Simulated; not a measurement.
Geometry relaxation, with input and output: MnPbPF (part 1 of 2)

System: MnPbPF (P4/nmm, 8 atoms in the cell).
Method: DFT PBE, scalar-relativistic, plane waves, PAW, spin-polarised.

The structure derives from an entry of the Crystallography Open Database. It belongs to a series of runs on one base structure; here: Eu -> Pb on all its sites, cell and atoms relaxed. Figures and captions count atoms from 1; the log counts them from 0 in places.

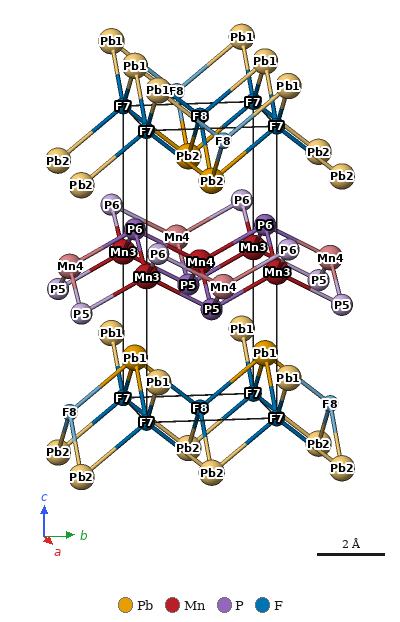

**Figure 1.** The structure as given in the input (ball-and-stick view of the cell of the calculation, seen slightly off an axis; neighbours outside the cell are drawn fainter; atoms are numbered from 1 in the order of the input). An atom can appear more than once, as a periodic image. Near neighbours in the periodic cell (some may lie outside the picture): Pb has 4 F at 2.55 Å; Mn has 4 P at 2.25 Å; P has 4 Mn at 2.25 Å; F has 4 Pb at 2.55 Å.

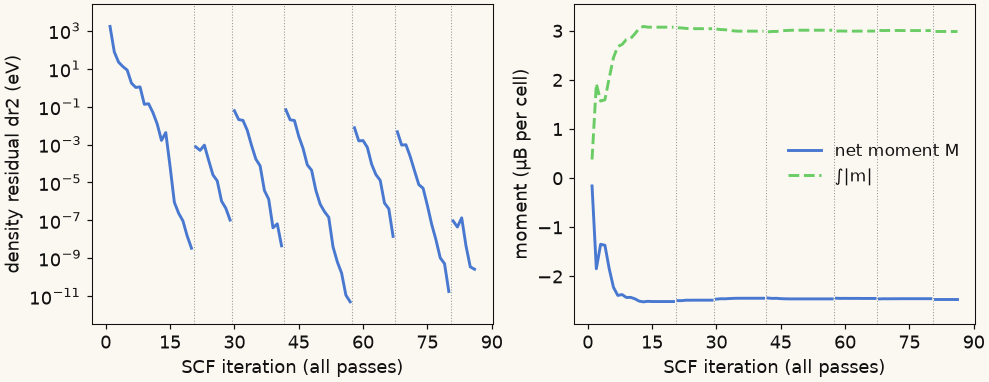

**Figure 2.** Convergence of the self-consistent field: density residual dr2 and magnetic moment against the SCF iteration. The dotted lines part the SCF passes of the relaxation: geometry steps, rejected trials and re-solves on a re-selected basis. The 7 passes take 6 to 20 iterations each, 86 in all. The net moment goes from −0.2 to −2.5 μB per cell.

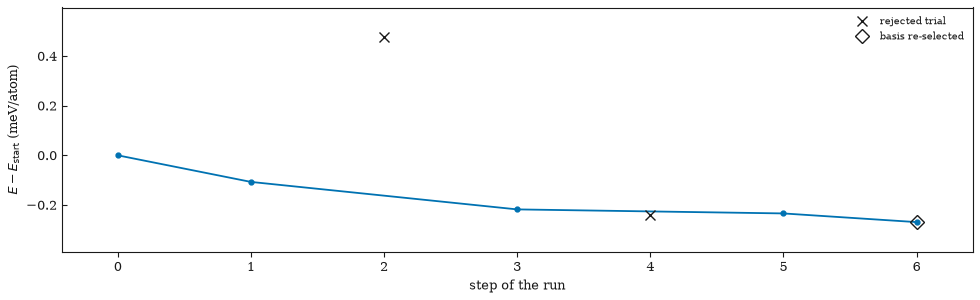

**Figure 3.** Progress of the relaxation, step by step (the first geometry is step 0 here and step 1 in the log).

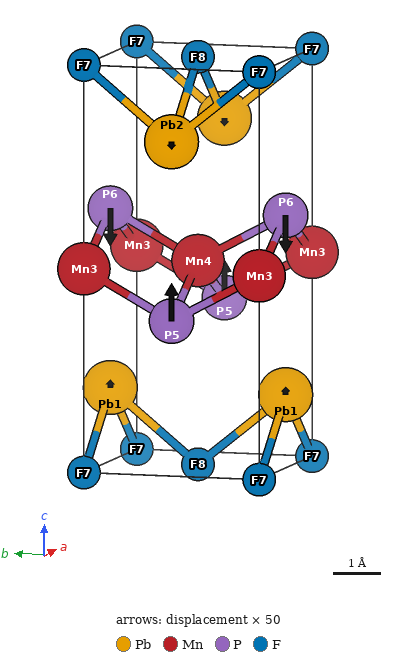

**Figure 4.** The starting structure with the displacements (without the part carried along by the change of the cell) as black arrows, magnified 50 times (ball-and-stick view of the cell of the calculation, seen at an oblique angle). After 5 geometry steps the energy has fallen by 0.2 meV per atom. Largest force component: 0.08 eV/Å at the start, 0.0058 eV/Å at the end. The pressure goes from −0.09 to −0.01 GPa. The line search rejected the trial steps at points 2, 4 (counted from 0) and went back. The largest moves relative to the cell, 0.017 Å, are those of P5 and P6. Largest moves by element: P 0.017 Å, Pb 0.004 Å. Mn and F stay in place. The drawn cell changes as follows: a = b 3.964 → 3.974 Å (+0.3 %), c 8.905 → 8.872 Å (−0.4 %); the volume changes by +0.1 %. Among the contacts that change: Mn3–P5 2.250 → 2.245 Å. The space group stays P4/nmm (No. 129). A last SCF at the same geometry on a re-selected plane-wave basis shifts the energy by next to nothing (0.0 meV per atom). (Atoms are counted from 1 in the order of the input.)

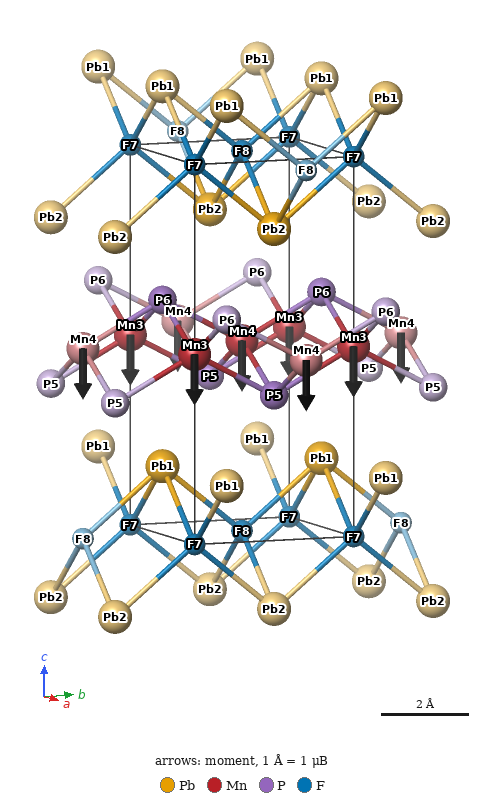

**Figure 5.** Magnetic moments of the sites as black arrows (ball-and-stick view of the cell of the calculation, seen slightly off an axis; neighbours outside the cell are drawn fainter; atoms are numbered from 1 in the order of the input); small moments hardly show. The run is collinear, so the axis drawn is arbitrary. Site moments: Mn3, Mn4 (−1.19 μB). They are counted near the atoms and needn't add up to the moment of the cell.

The input and output of the run follow.

**Input**
```yaml
crystal:
  lattice:
    - [3.9643405479, 0.0, 0.0]
    - [0.0, 3.9643405479, 0.0]
    - [0.0, 0.0, 8.9052896748]
  atoms:
    - { symbol: Pb, position: [0.5, 0.0, 0.1797171455] }
    - { symbol: Pb, position: [0.0, 0.5, 0.8202828545] }
    - { symbol: Mn, position: [0.0, 0.0, 0.5], spin: -1.44 }
    - { symbol: Mn, position: [0.5, 0.5, 0.5], spin: -1.44 }
    - { symbol: P, position: [0.0, 0.5, 0.3803564168] }
    - { symbol: P, position: [0.5, 0.0, 0.6196435832] }
    - { symbol: F, position: [0.0, 0.0, 0.0] }
    - { symbol: F, position: [0.5, 0.5, 0.0] }
basis:
  ecutwfc: 420
kpoints:
  mp_grid: { grid: [8, 8, 4] }
hamiltonian:
  xc: pbe
scf:
  occupations: { method: gaussian, width: 0.05 }
  lower_state_search: "off"
output:
  forces: true
  stress: true
  eigenvalues: true
  populations: true
magnetization:
  spin_polarized: true
relax:
  adjacent_minimum: "off"
  f_tol: 0.01
  max_steps: 50
  cell: { stress_tol: 0.1 }
```

Command:
```bash
dft run input.yaml --threads 8 --pin off --max-ram 14336MiB --backend cpu --events-out ev --progress --plain --runs-dir out
```

**What the program printed**
```
Engine: dft, aarch64-unknown-linux-gnu
Pseudopotentials: kind: paw
Pseudopotential: Pb, paw, valence charge 14, recommended cutoff 420 eV (normal), Pb.paw
Pseudopotential: Mn, paw, valence charge 15, recommended cutoff 420 eV (normal), Mn.paw
Pseudopotential: P, paw, valence charge 5, recommended cutoff 420 eV (normal), P.paw
Pseudopotential: F, paw, valence charge 7, recommended cutoff 420 eV (normal), F.paw
Functional definition: PBE
  parameter kappa = 0.804
  parameter beta = 0.06672455060314922
  exchange = pbe_x(kappa = kappa, mu = beta*pi^2/3)
  correlation = pbe_c(beta = beta)
Crystal: 8 atoms, lattice volume = 139.955 Å³
Basis set: ecut = 420 eV, 2741 PW (Γ), exchange–correlation on 54×54×120 points (8 copies of the dense FFT grid, shifted against one another)
Bands: 51, of which v1, the nominal top of the filled ones, is band 41 counted from 1 (40 counted from 0)
Symmetry: 16 space group operations
Space group: P4/nmm (ITA 129), of the structure as read, at distance tolerance 5.2e-5 Å
Magnetic group: BNS 129.411 (UNI 1071), of the structure as read, at distance tolerance 5.2e-5 Å
k-points: 45 of 256
Non-local potential: Pb, projectors of the file, l = 0: 2, l = 1: 2, l = 2: 2, l = 3: 2
Non-local potential: Mn, projectors of the file, l = 0: 3, l = 1: 2, l = 2: 3, l = 3: 1
Non-local potential: P, projectors of the file, l = 0: 2, l = 1: 2, l = 2: 2
Non-local potential: F, projectors of the file, l = 0: 2, l = 1: 2, l = 2: 1
PAW form: soft (Blöchl's): semilocal exchange-correlation on the pseudo side does not see the compensation charge
PAW one-centre angular grid: Pb, 590 points (default); XC on 64 Gauss nodes
PAW one-centre angular grid: Mn, 590 points (default); XC on 64 Gauss nodes
PAW one-centre angular grid: P, 110 points (default); XC on 64 Gauss nodes
PAW one-centre angular grid: F, 110 points (default); XC on 64 Gauss nodes
Initial density: superposition of atomic densities (chi_scale 0.1, normalization cell, long waves of neutral atoms (reshape's long-wave potential 6.74 eV rms, cloud 1.96 Å wide))
Starting moments: Σ|m| = 2.88 μB on 2 of 8 sites
Initial wavefunctions: pseudopotential atomic-orbital guess
Functional: x = pbe(κ = 0.804, μ = 0.2195149727645171), c = pbe(β = 0.06672455060314922)
SCF iter   1: F=—  HF=-34828.756419 eV  |F-HF|=—  |Δ(HF+E_count)|=         —  Δρ=3.92e-1 (↑3.92e-1 ↓3.06e-1)  dr2=1.71e3  dr2_m=4.32e0  M=-0.160 μB ∫|m|=0.379 μB  β_m=0.30  ethr=3.10e-3  ⟨swp⟩=9.3  Hψ=21824  notcnv=0  defer=7
preconditioner: auto → Kerker (q_TF=auto, 2.496 Å⁻¹)  [metal: Δε(μ)=0.002 eV  Ē_g=12.508 eV  σ=0.050 eV  W_gap=0.03  n_scr=38 (ndim 8)  ℏωp=25.5 eV  f_vac=0.040  D(μ)=8.33/eV (n_scr^D=84)]
spin=Collinear: Kerker preconditioning applied to the charge; magnetization (m = ρ↑ − ρ↓) channel mixes plain (no charge-response kernel on spin).
SCF iter   2: F=—  HF=-34760.500413 eV  |F-HF|=—  |Δ(HF+E_count)|=    6.83e1  Δρ=1.56e-1 (↑1.39e-1 ↓1.56e-1)  dr2=7.68e1  dr2_m=2.23e-1  M=-1.845 μB ∫|m|=1.922 μB  β_m=0.30  ethr=3.10e-3  ⟨swp⟩=6.6  Hψ=14328  notcnv=0  defer=250
SCF iter   3: F=—  HF=-34746.362350 eV  |F-HF|=—  |Δ(HF+E_count)|=    1.41e1  Δρ=5.72e-2 (↑5.24e-2 ↓5.72e-2)  dr2=2.22e1  dr2_m=1.55e-1  M=-1.348 μB ∫|m|=1.568 μB  β_m=0.30  ethr=3.10e-3  ⟨swp⟩=4.6  Hψ=11340  notcnv=0  defer=382
SCF iter   4: F=—  HF=-34743.011009 eV  |F-HF|=—  |Δ(HF+E_count)|=    3.35e0  Δρ=2.03e-2 (↑2.03e-2 ↓2.03e-2)  dr2=1.30e1  dr2_m=6.55e-2  M=-1.367 μB ∫|m|=1.594 μB  β_m=1.00  ethr=3.10e-3  ⟨swp⟩=2.8  Hψ=9293  notcnv=0  defer=371
SCF iter   5: F=—  HF=-34742.117044 eV  |F-HF|=—  |Δ(HF+E_count)|=   8.94e-1  Δρ=3.06e-2 (↑2.95e-2 ↓3.06e-2)  dr2=8.53e0  dr2_m=1.17e-1  M=-1.844 μB ∫|m|=2.036 μB  β_m=1.00  ethr=3.10e-3  ⟨swp⟩=3.4  Hψ=9544  notcnv=0  defer=361
SCF iter   6: F=—  HF=-34741.140099 eV  |F-HF|=—  |Δ(HF+E_count)|=   9.77e-1  Δρ=1.74e-2 (↑9.88e-3 ↓1.74e-2)  dr2=1.74e0  dr2_m=9.51e-2  M=-2.224 μB ∫|m|=2.453 μB  β_m=1.00  ethr=3.10e-3  ⟨swp⟩=4.1  Hψ=9395  notcnv=0  defer=292
SCF iter   7: F=—  HF=-34741.020426 eV  |F-HF|=—  |Δ(HF+E_count)|=   1.20e-1  Δρ=1.00e-2 (↑1.00e-2 ↓9.61e-3)  dr2=1.03e0  dr2_m=2.11e-2  M=-2.388 μB ∫|m|=2.678 μB  β_m=1.00  ethr=2.12e-3  ⟨swp⟩=2.9  Hψ=5951  notcnv=0  defer=273
SCF iter   8: F=—  HF=-34740.888398 eV  |F-HF|=—  |Δ(HF+E_count)|=   1.32e-1  Δρ=1.25e-2 (↑1.06e-2 ↓1.25e-2)  dr2=1.10e0  dr2_m=1.80e-3  M=-2.371 μB ∫|m|=2.720 μB  β_m=0.30  ethr=1.26e-3  ⟨swp⟩=3.7  Hψ=6771  notcnv=0  defer=273
Mixer restart at iter 8: flushing history
spin-set hold released at iteration 8 (site moments contracting): the magnetisation degrees of freedom join the quasi-Newton model from the next iteration; the mixer history was flushed
SCF iter   9: F=—  HF=-34740.850740 eV  |F-HF|=—  |Δ(HF+E_count)|=   3.77e-2  Δρ=4.87e-3 (↑4.87e-3 ↓2.39e-3)  dr2=1.33e-1  dr2_m=6.65e-3  M=-2.430 μB ∫|m|=2.820 μB  β_m=0.31  ethr=1.26e-3  ⟨swp⟩=3.1  Hψ=6116  notcnv=0  defer=270
SCF iter  10: F=—  HF=-34740.854603 eV  |F-HF|=—  |Δ(HF+E_count)|=   3.86e-3  Δρ=4.44e-3 (↑1.66e-3 ↓4.44e-3)  dr2=1.42e-1  dr2_m=6.67e-3  M=-2.428 μB ∫|m|=2.842 μB  β_m=0.33  ethr=1.62e-4  ⟨swp⟩=2.8  Hψ=5918  notcnv=0  defer=268
SCF iter  11: F=—  HF=-34740.862903 eV  |F-HF|=—  |Δ(HF+E_count)|=   8.30e-3  Δρ=2.94e-3 (↑2.94e-3 ↓1.72e-3)  dr2=4.88e-2  dr2_m=5.39e-3  M=-2.458 μB ∫|m|=2.938 μB  β_m=0.48  ethr=1.62e-4  ⟨swp⟩=2.7  Hψ=5383  notcnv=0  defer=268
SCF iter  12: F=—  HF=-34740.859741 eV  |F-HF|=—  |Δ(HF+E_count)|=   3.16e-3  Δρ=1.93e-3 (↑1.93e-3 ↓7.19e-4)  dr2=1.22e-2  dr2_m=1.70e-3  M=-2.505 μB ∫|m|=3.050 μB  β_m=0.74  ethr=5.95e-5  ⟨swp⟩=2.6  Hψ=6135  notcnv=0  defer=274
SCF iter  13: F=—  HF=-34740.859434 eV  |F-HF|=—  |Δ(HF+E_count)|=   3.07e-4  Δρ=8.56e-4 (↑8.56e-4 ↓4.53e-4)  dr2=1.65e-3  dr2_m=5.07e-4  M=-2.519 μB ∫|m|=3.087 μB  β_m=0.87  ethr=1.49e-5  ⟨swp⟩=2.4  Hψ=6941  notcnv=0  defer=270
SCF iter  14: F=—  HF=-34740.859817 eV  |F-HF|=—  |Δ(HF+E_count)|=   3.82e-4  Δρ=9.56e-4 (↑9.56e-4 ↓3.21e-4)  dr2=4.27e-3  dr2_m=1.56e-4  M=-2.508 μB ∫|m|=3.072 μB  β_m=0.93  ethr=2.01e-6  ⟨swp⟩=1.6  Hψ=4746  notcnv=0  defer=270
SCF iter  15: F=—  HF=-34740.859553 eV  |F-HF|=—  |Δ(HF+E_count)|=   2.64e-4  Δρ=1.38e-4 (↑1.38e-4 ↓1.14e-4)  dr2=7.04e-5  dr2_m=2.03e-6  M=-2.513 μB ∫|m|=3.072 μB  β_m=0.97  ethr=2.01e-6  ⟨swp⟩=2.3  Hψ=5876  notcnv=0  defer=270
SCF iter  16: F=—  HF=-34740.859528 eV  |F-HF|=—  |Δ(HF+E_count)|=   2.52e-5  Δρ=2.28e-5 (↑2.28e-5 ↓1.53e-5)  dr2=8.94e-7  dr2_m=1.76e-7  M=-2.513 μB ∫|m|=3.072 μB  β_m=0.98  ethr=8.59e-8  ⟨swp⟩=2.5  Hψ=6295  notcnv=0  defer=269
SCF iter  17: F=—  HF=-34740.859528 eV  |F-HF|=—  |Δ(HF+E_count)|=   3.46e-7  Δρ=7.14e-6 (↑7.14e-6 ↓6.76e-6)  dr2=2.36e-7  dr2_m=1.68e-8  M=-2.513 μB ∫|m|=3.072 μB  β_m=0.99  ethr=1.09e-9  ⟨swp⟩=2.8  Hψ=7931  notcnv=0  defer=269
iter 18 did not close the SCF: its close was put off until two iterations running show no level that it waits for move by more than its bar (scf_convergence_deferred on its scf_iter line)
SCF iter  18: F=-34740.859528 eV  HF=-34740.859528 eV  |F-HF|=7.10e-8  |Δ(HF+E_count)|=   3.73e-8  Δρ=6.28e-6 (↑6.28e-6 ↓3.73e-6)  dr2=9.32e-8  dr2_m=9.14e-9  M=-2.513 μB ∫|m|=3.072 μB  β_m=1.00  ethr=1.22e-10  ⟨swp⟩=15.4  Hψ=25780  notcnv=0
iter 19 did not close the SCF: its close was put off until two iterations running show no level that it waits for move by more than its bar (scf_convergence_deferred on its scf_iter line)
SCF iter  19: F=-34740.859528 eV  HF=-34740.859528 eV  |F-HF|=1.08e-8  |Δ(HF+E_count)|=   8.00e-9  Δρ=2.55e-6 (↑2.55e-6 ↓2.09e-6)  dr2=1.47e-8  dr2_m=1.52e-9  M=-2.513 μB ∫|m|=3.072 μB  β_m=0.94  ethr=1.14e-10  ⟨swp⟩=2.2  Hψ=15372  notcnv=0
SCF iter  20: F=-34740.859528 eV  HF=-34740.859528 eV  |F-HF|=2.63e-9  |Δ(HF+E_count)|=  4.73e-10  Δρ=1.02e-6 (↑9.09e-7 ↓1.02e-6)  dr2=3.37e-9  dr2_m=1.21e-10  M=-2.513 μB ∫|m|=3.072 μB  ethr=1.79e-11  ⟨swp⟩=2.1  Hψ=15194  notcnv=0
SCF 1 converged in 20 iterations: F = -34740.859528 eV  dr2 = 3.37e-9
  greatest PAW one-centre occupation: 1.000 electrons in one spin orbital (limit 2), on the Mn atom at site 3 (counted from 0), in its partial waves of l = 1
relax step   1: F+E_penalty+E_count = -34740.85952806 eV  Δ(F+E_penalty+E_count) = +0.000e0 eV  max|allowed force component| = 8.023e-2 eV/Å  Δτ_max = 0.0000 Å  P = -0.092 GPa  Ω = 139.955 Å³  (20 SCF iters, dr2 threshold 1.00e-7 eV, accepted)
Crystal: 8 atoms, lattice volume = 140.036 Å³
Basis set: ecut = 420 eV, 2725 PW (Γ), exchange–correlation on 54×54×120 points (8 copies of the dense FFT grid, shifted against one another)
Initial density: handed on by an earlier stage of this run
Starting moments: Σ|m| = 2.88 μB on 2 of 8 sites; this step starts from the density that it was given
Initial wavefunctions: those handed on with the density
iter 1 solved again at ethr=9.44e-7 eV; its pass at ethr=3.10e-3 eV (dr2=7.74e-4 eV) is discarded
SCF iter   1: F=—  HF=-34740.860401 eV  |F-HF|=—  |Δ(HF+E_count)|=         —  Δρ=5.21e-4 (↑5.21e-4 ↓4.07e-4)  dr2=7.56e-4  dr2_m=2.08e-4  M=-2.495 μB ∫|m|=3.059 μB  β_m=0.30  ethr=9.44e-7  ⟨swp⟩=2.9  Hψ=21351  notcnv=0
preconditioner: auto → Kerker (q_TF=auto, 2.495 Å⁻¹)  [metal: Δε(μ)=0.002 eV  Ē_g=11.884 eV  σ=0.050 eV  W_gap=0.03  n_scr=38 (ndim 8)  ℏωp=25.5 eV  f_vac=0.028  D(μ)=3.45/eV (n_scr^D=16)]
spin=Collinear: Kerker preconditioning applied to the charge; magnetization (m = ρ↑ − ρ↓) channel mixes plain (no charge-response kernel on spin).
SCF iter   2: F=—  HF=-34740.860392 eV  |F-HF|=—  |Δ(HF+E_count)|=   9.78e-6  Δρ=3.85e-4 (↑3.85e-4 ↓3.68e-4)  dr2=4.93e-4  dr2_m=1.48e-4  M=-2.494 μB ∫|m|=3.056 μB  β_m=0.65  ethr=9.22e-7  ⟨swp⟩=1.0  Hψ=4594  notcnv=0
SCF iter   3: F=—  HF=-34740.860491 eV  |F-HF|=—  |Δ(HF+E_count)|=   9.92e-5  Δρ=5.66e-4 (↑5.66e-4 ↓2.57e-4)  dr2=9.28e-4  dr2_m=4.27e-5  M=-2.485 μB ∫|m|=3.046 μB  β_m=0.52  ethr=6.01e-7  ⟨swp⟩=2.9  Hψ=8561  notcnv=0
SCF iter   4: F=—  HF=-34740.860401 eV  |F-HF|=—  |Δ(HF+E_count)|=   8.99e-5  Δρ=1.42e-4 (↑1.15e-4 ↓1.42e-4)  dr2=1.47e-4  dr2_m=7.72e-7  M=-2.486 μB ∫|m|=3.044 μB  β_m=0.48  ethr=6.01e-7  ⟨swp⟩=2.0  Hψ=5913  notcnv=0
SCF iter   5: F=—  HF=-34740.860387 eV  |F-HF|=—  |Δ(HF+E_count)|=   1.42e-5  Δρ=5.09e-5 (↑4.75e-5 ↓5.09e-5)  dr2=2.50e-5  dr2_m=3.89e-7  M=-2.485 μB ∫|m|=3.042 μB  β_m=0.74  ethr=1.79e-7  ⟨swp⟩=1.4  Hψ=4659  notcnv=0
SCF iter   6: F=—  HF=-34740.860386 eV  |F-HF|=—  |Δ(HF+E_count)|=   7.18e-7  Δρ=3.15e-5 (↑3.15e-5 ↓2.66e-5)  dr2=1.21e-5  dr2_m=9.30e-8  M=-2.485 μB ∫|m|=3.041 μB  β_m=0.77  ethr=3.05e-8  ⟨swp⟩=1.7  Hψ=4891  notcnv=0
SCF iter   7: F=—  HF=-34740.860385 eV  |F-HF|=—  |Δ(HF+E_count)|=   7.56e-7  Δρ=1.69e-5 (↑1.69e-5 ↓8.41e-6)  dr2=1.04e-6  dr2_m=1.48e-7  M=-2.485 μB ∫|m|=3.041 μB  β_m=0.86  ethr=1.48e-8  ⟨swp⟩=1.8  Hψ=4924  notcnv=0
SCF iter   8: F=—  HF=-34740.860385 eV  |F-HF|=—  |Δ(HF+E_count)|=   1.16e-7  Δρ=7.86e-6 (↑7.86e-6 ↓4.28e-6)  dr2=4.33e-7  dr2_m=6.69e-9  M=-2.485 μB ∫|m|=3.041 μB  β_m=0.90  ethr=4.91e-10  ⟨swp⟩=6.8  Hψ=18283  notcnv=0
SCF iter   9: F=-34740.860385 eV  HF=-34740.860385 eV  |F-HF|=9.81e-8  |Δ(HF+E_count)|=   1.48e-8  Δρ=3.69e-6 (↑3.69e-6 ↓3.17e-6)  dr2=1.03e-7  dr2_m=2.68e-10  M=-2.485 μB ∫|m|=3.041 μB  ethr=4.91e-10  ⟨swp⟩=3.4  Hψ=12472  notcnv=0
SCF 2 converged in 9 iterations: F = -34740.860385 eV  dr2 = 1.03e-7
[... from here on the iterations of each SCF are left out, up to the last one ...]
relax step   2: F+E_penalty+E_count = -34740.86038534 eV  Δ(F+E_penalty+E_count) = -8.573e-4 eV  max|allowed force component| = 7.406e-2 eV/Å  Δτ_max = 0.0055 Å  P = -0.127 GPa  Ω = 140.036 Å³  energy of the carried Pulay correction = -9.591e-5 eV  (9 SCF iters, dr2 threshold 4.02e-7 eV, accepted)
Crystal: 8 atoms, lattice volume = 141.339 Å³
Basis set: ecut = 420 eV, 2773 PW (Γ), exchange–correlation on 54×54×120 points (8 copies of the dense FFT grid, shifted against one another)
preconditioner: auto → Kerker (q_TF=auto, 2.492 Å⁻¹)  [metal: Δε(μ)=0.005 eV  Ē_g=11.915 eV  σ=0.050 eV  W_gap=0.06  n_scr=38 (ndim 8)  ℏωp=25.4 eV  f_vac=0.030  D(μ)=2.68/eV (n_scr^D=16)]
spin=Collinear: Kerker preconditioning applied to the charge; magnetization (m = ρ↑ − ρ↓) channel mixes plain (no charge-response kernel on spin).
SCF 3 converged in 12 iterations: F = -34740.855716 eV  dr2 = 4.50e-9
```

Timing: the PBE cell relaxation behind this (8 atoms in its input) took 55 s of wall time on 8 threads of Arm Neoverse V2, with a peak memory of 0.93 GiB. The host was shared, and the program was a development build.
